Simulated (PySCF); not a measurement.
# BLYP/6-31G run of TiNH2F3 (SMILES [NH2][Ti]([F])([F])[F])

What is the vertical ionisation energy of TiNH2F3 at BLYP/6-31G? The job is set up through a Python script.

Program for the calculation: PySCF 2.14.0.

## Step 1: The system as given

The species is TiNH2F3 (7 atoms), meant as a singlet with charge 0. As SMILES, `[NH2][Ti]([F])([F])[F]`. Geometry: a GFN2-xTB relaxation, a rough one for these elements and not checked as a minimum.

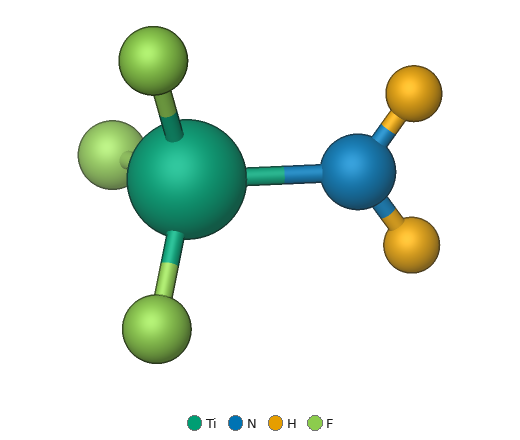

The structure, seen from a chosen angle (titanium teal, nitrogen blue, hydrogen amber, fluorine green).

## Step 2: A single-point energy at BLYP/6-31G

File input.py:

```python
from pyscf import gto, dft

molecule = gto.Mole()
molecule.atom = '''
Ti     0.007124     0.002683    -1.401308
N      0.028705     0.035867     2.047764
H      1.448664    -0.614142     3.175515
H     -1.435474     0.637858     3.150362
F      3.107692    -0.038720    -2.309623
F     -1.610009     2.650284    -2.311985
F     -1.546665    -2.673830    -2.350725
'''
molecule.max_memory = 1860
molecule.basis = '6-31g'
molecule.spin = 0
molecule.verbose = 4
molecule.unit = 'bohr'
molecule.build()

mf = dft.RKS(molecule, xc='blyp')
mf.conv_tol = 1e-10
mf.grids.level = 4
mf.kernel()
if not mf.converged:
    mf = mf.newton().run(mf.mo_coeff, mf.mo_occ)

e_tot = mf.e_tot
print('E = %.10f Eh' % e_tot)
```

On the command line:

```bash
$ OMP_NUM_THREADS=1 python input.py
```

The program printed:

```text
PySCF version 2.14.0

[INPUT] num. atoms = 7
[INPUT] num. electrons = 58
[INPUT] charge = 0
[INPUT] spin (= nelec alpha-beta = 2S) = 0
[INPUT] symmetry False subgroup None
[INPUT] Mole.unit = bohr
[INPUT] Symbol           X                Y                Z      unit          X                Y                Z       unit  Magmom
[INPUT]  1 Ti     0.003769858451   0.001419782457  -0.741540259080 AA    0.007124000000   0.002683000000  -1.401308000000 Bohr   0.0
[INPUT]  2 N      0.015190031839   0.018979999024   1.083630042142 AA    0.028705000000   0.035867000000   2.047764000000 Bohr   0.0
[INPUT]  3 H      0.766599975080  -0.324989950669   1.680410170935 AA    1.448664000000  -0.614142000000   3.175515000000 Bohr   0.0
[INPUT]  4 H     -0.759620127668   0.337539917403   1.667099776548 AA   -1.435474000000   0.637858000000   3.150362000000 Bohr   0.0
[INPUT]  5 F      1.644519784958  -0.020489741607  -1.222199857417 AA    3.107692000000  -0.038720000000  -2.309623000000 Bohr   0.0
[INPUT]  6 F     -0.851980072176   1.402469895266  -1.223449773989 AA   -1.610009000000   2.650284000000  -2.311985000000 Bohr   0.0
[INPUT]  7 F     -0.818459870928  -1.414929901874  -1.243950099140 AA   -1.546665000000  -2.673830000000  -2.350725000000 Bohr   0.0

nuclear repulsion = 333.964041525765
number of shells = 35
number of NR pGTOs = 186
number of NR cGTOs = 67
basis = 6-31g
ecp = {}

******** <class 'pyscf.dft.rks.RKS'> ********
method = RKS
initial guess = minao
damping factor = 0
level_shift factor = 0
DIIS = <class 'pyscf.scf.diis.CDIIS'>
diis_start_cycle = 1
diis_space = 8
diis_damp = 0
SCF conv_tol = 1e-10
SCF conv_tol_grad = None
SCF max_cycles = 50
direct_scf = True
direct_scf_tol = 1e-13
XC library pyscf.dft.libxc version 7.0.0
    S. Lehtola, C. Steigemann, M. J.T. Oliveira, and M. A.L. Marques.,  SoftwareX 7, 1–5 (2018)
XC functionals = blyp
    A. D. Becke.,  Phys. Rev. A 38, 3098 (1988)
    C. Lee, W. Yang, and R. G. Parr.,  Phys. Rev. B 37, 785 (1988)
    B. Miehlich, A. Savin, H. Stoll, and H. Preuss.,  Chem. Phys. Lett. 157, 200 (1989)
radial grids:
    Treutler-Ahlrichs [JCP 102, 346 (1995); DOI:10.1063/1.469408] (M4) radial grids

becke partition: Becke, JCP 88, 2547 (1988); DOI:10.1063/1.454033
pruning grids: <function nwchem_prune>
grids dens level: 4
symmetrized grids: False
atomic radii adjust function: <function treutler_atomic_radii_adjust>
small_rho_cutoff = 0
Set gradient conv threshold to 1e-05
Initial guess from minao.
tot grids = 176528
init E= -1205.09397570388
  HOMO = -0.341860024752704  LUMO = -0.157996552196481  gap/eV = 5.00318
cycle= 1 E= -1204.71502643182  delta_E= 0.379  |g|= 1.39  |ddm|= 2.58
  HOMO = -0.142642732830414  LUMO = -0.139967464352658  gap/eV = 0.07280
cycle= 2 E= -1192.09109750796  delta_E= 12.6  |g|= 8.35  |ddm|= 4.19
  HOMO = -0.167057732824959  LUMO = -0.0132815512550197  gap/eV = 4.18446
cycle= 3 E= -1204.84423118165  delta_E= -12.8  |g|=  1.2  |ddm|= 3.56
  HOMO = -0.230217239151721  LUMO = -0.139631204259661  gap/eV = 2.46497
cycle= 4 E= -1204.96505944519  delta_E= -0.121  |g|= 0.765  |ddm|= 0.926
  HOMO = -0.241607850344397  LUMO = -0.123757778749471  gap/eV = 3.20686
cycle= 5 E= -1205.06830820361  delta_E= -0.103  |g|= 0.229  |ddm|= 0.394
  HOMO = -0.237099712924007  LUMO = -0.109635795754572  gap/eV = 3.46847
cycle= 6 E= -1205.07846870699  delta_E= -0.0102  |g|= 0.0991  |ddm|= 0.104
  HOMO = -0.231823704744944  LUMO = -0.104151320105779  gap/eV = 3.47414
cycle= 7 E= -1205.07962280766  delta_E= -0.00115  |g|= 0.0627  |ddm|= 0.0657
  HOMO = -0.236182911228112  LUMO = -0.103582485780966  gap/eV = 3.60824
cycle= 8 E= -1205.08050165949  delta_E= -0.000879  |g|= 0.00616  |ddm|= 0.0431
  HOMO = -0.236047135867947  LUMO = -0.103299774323196  gap/eV = 3.61224
cycle= 9 E= -1205.08050835801  delta_E= -6.7e-06  |g|= 0.00246  |ddm|= 0.00377
  HOMO = -0.236158329510873  LUMO = -0.103183703214201  gap/eV = 3.61842
cycle= 10 E= -1205.08050908191  delta_E= -7.24e-07  |g|= 0.00124  |ddm|= 0.00223
  HOMO = -0.236100485597057  LUMO = -0.103273436234435  gap/eV = 3.61441
cycle= 11 E= -1205.08050952108  delta_E= -4.39e-07  |g|= 9.85e-05  |ddm|= 0.00108
  HOMO = -0.236105750784814  LUMO = -0.103285154716197  gap/eV = 3.61423
cycle= 12 E= -1205.08050952279  delta_E= -1.72e-09  |g|= 4.21e-05  |ddm|= 8.32e-05
  HOMO = -0.236106445344132  LUMO = -0.103281599337463  gap/eV = 3.61435
cycle= 13 E= -1205.08050952323  delta_E= -4.35e-10  |g|= 5.31e-06  |ddm|= 3.05e-05
  HOMO = -0.236106317658334  LUMO = -0.103281496695739  gap/eV = 3.61435
cycle= 14 E= -1205.08050952323  delta_E= -7.28e-12  |g|= 9.47e-07  |ddm|= 4.83e-06
  HOMO = -0.236106154013571  LUMO = -0.10328134396883  gap/eV = 3.61435
Extra cycle  E= -1205.08050952324  delta_E= -4.55e-12  |g|= 2.83e-06  |ddm|= 2.42e-06
converged SCF energy = -1205.08050952324
E = -1205.0805095232 Eh
```

It took 12 s on 1 thread of Intel Xeon Platinum 8488C (Sapphire Rapids), shared host; peak memory 0.36 GiB.

## Step 3: The doublet cation

File input.xyz:

```xyz
7

Ti     0.003770     0.001420    -0.741540
N      0.015190     0.018980     1.083630
H      0.766600    -0.324990     1.680410
H     -0.759620     0.337540     1.667100
F      1.644520    -0.020490    -1.222200
F     -0.851980     1.402470    -1.223450
F     -0.818460    -1.414930    -1.243950
```

File job.py:

```python
from pyscf import gto, dft

system = gto.Mole()
system.atom = 'input.xyz'
system.charge = 1
system.spin = 1
system.verbose = 3
system.basis = '6-31g'
system.max_memory = 1860
system.build()

myscf = dft.UKS(system, xc='blyp')
myscf.grids.level = 4
myscf.conv_tol = 1e-10
myscf.kernel()
if not myscf.converged:
    myscf = myscf.newton().run(myscf.mo_coeff, myscf.mo_occ)

e_tot = myscf.e_tot
print('E(%s) = %.9f' % ('BLYP', e_tot))
```

On the command line:

```bash
$ OMP_NUM_THREADS=1 python job.py
```

The program printed:

```text
WARN: HOMO -0.341860079183401 >= LUMO -0.341860079183402

WARN: HOMO -0.482023059143363 >= LUMO -0.481098297611307

converged SCF energy = -1204.70290038249  <S^2> = 0.75337444  2S+1 = 2.0033716
E(BLYP) = -1204.702900382
```

It took 21 s on 1 thread of Intel Xeon Platinum 8488C (Sapphire Rapids), shared host; peak memory 0.36 GiB.

## Step 4: What came out

Level: BLYP/6-31G.

| quantity | value |
| --- | --- |
| singlet TiNH2F3: total energy | -1205.08051 Eh |
| singlet TiNH2F3: dipole moment | 2.53 D |
| singlet TiNH2F3: HOMO energy | -6.42 eV |
| singlet TiNH2F3: LUMO energy | -2.81 eV |
| singlet TiNH2F3: HOMO–LUMO gap | 3.61 eV |
| doublet cation: total energy | -1204.70290 Eh |
| doublet cation: HOMO energy (highest over α and β) | -15.42 eV |
| doublet cation: LUMO energy (lowest over α and β) | -14.08 eV |
| doublet cation: ⟨S²⟩ | 0.753 |
| vertical ionisation energy (to the doublet cation) | 10.275 eV |

In words: The vertical ionisation energy comes to 10.28 eV (237 kcal/mol). −ε(HOMO) before ionisation, 6.42 eV, is 3.85 eV below this ionisation energy. Mulliken charges (singlet TiNH2F3) run from -0.83 on N2 to +1.23 on Ti1; they depend strongly on the basis. Mulliken charges (doublet cation) run from -0.57 on N2 to +1.38 on Ti1.
